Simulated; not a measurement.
Gd3SnC, space group Pm-3m: site moment.

Method: LDA with U = 6 eV on Gd f; plane-wave spin-polarised DFT, collinear, default PAW files, self-consistent single point. Settings: cutoff 420 eV, 10×5×10 k-mesh, Fermi-Dirac occupations, smearing width 0.15 eV, search for lower states off, initial order antiferro q=(0,1/2,1/2) +-+-+-, supercell matrix ([1, 0, 0], [0, 2, 0], [0, 1, 1]), start orbitals atoms, PAW set soft 2, starting moments 7 -7 7 -7 7 -7 0 0 0 0 μB. The program's warnings: filled band counts differ across k points. Functional: LDA with U = 6 eV on Gd f. The state is antiferromagnetic and need not be the lowest. The cell is a computed entry of a database, at its computed volume; whether it is the phase that this substance takes at low temperature was not checked, so the results belong to this structure alone. The program's own search for lower states was off in the run that this rests on. The 4f shell is half filled, so it carries no orbital moment to first order.

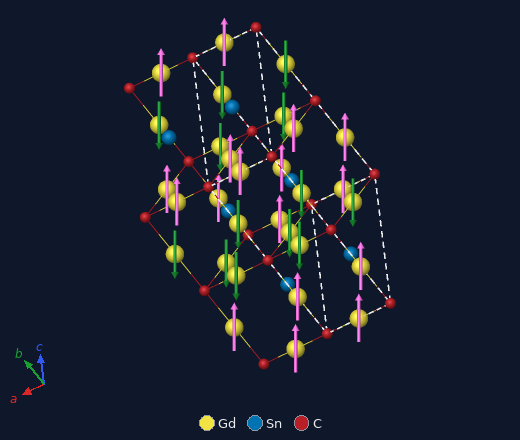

Site moment as arrows, the longest 6.97 μB. Up and down stand for the sign. Arrows give size and sign along the axis of quantisation, drawn up and down the page. The two directions have two colours. 2×1×1 cells are drawn. Some periodic images of atoms are drawn too.

Q: Describe the result.

By Hund's rule a half-filled 4f shell holds seven parallel spins, so Gd carries about 7 μB. Opposed moments of equal size cancel, so the cell has no net moment. Symmetry leaves 4 kinds of site among the 10 atoms, and equivalent atoms carry values of equal size. Of the site moment by atom, the largest in size is 6.97 μB, on Gd3.

Site moment by atom:

| atom | site moment (μB) |
| --- | --- |
| Gd1 | 6.97 |
| Gd2 | -6.97 |
| Gd3 | 6.97 |
| Gd4 | -6.97 |
| Gd5 | 6.97 |
| Gd6 | -6.97 |
| Sn7 | 0.00 |
| Sn8 | 0.00 |
| C9 | -0.04 |
| C10 | 0.04 |

Run time: 4.8 min on 4 threads of Arm Neoverse V1, shared host (SCF, LDA+U, spin-polarised, Gd3SnC, 10 atoms, k-mesh 10×5×10, cutoff 420 eV).

[Hosts, paths, dates, database ids (printed as entryN), source tags and the programs' standing remarks are cut or masked in the printed files.]

[Where a cell is said to come from a database of computed structures, the database is the Materials Project.]
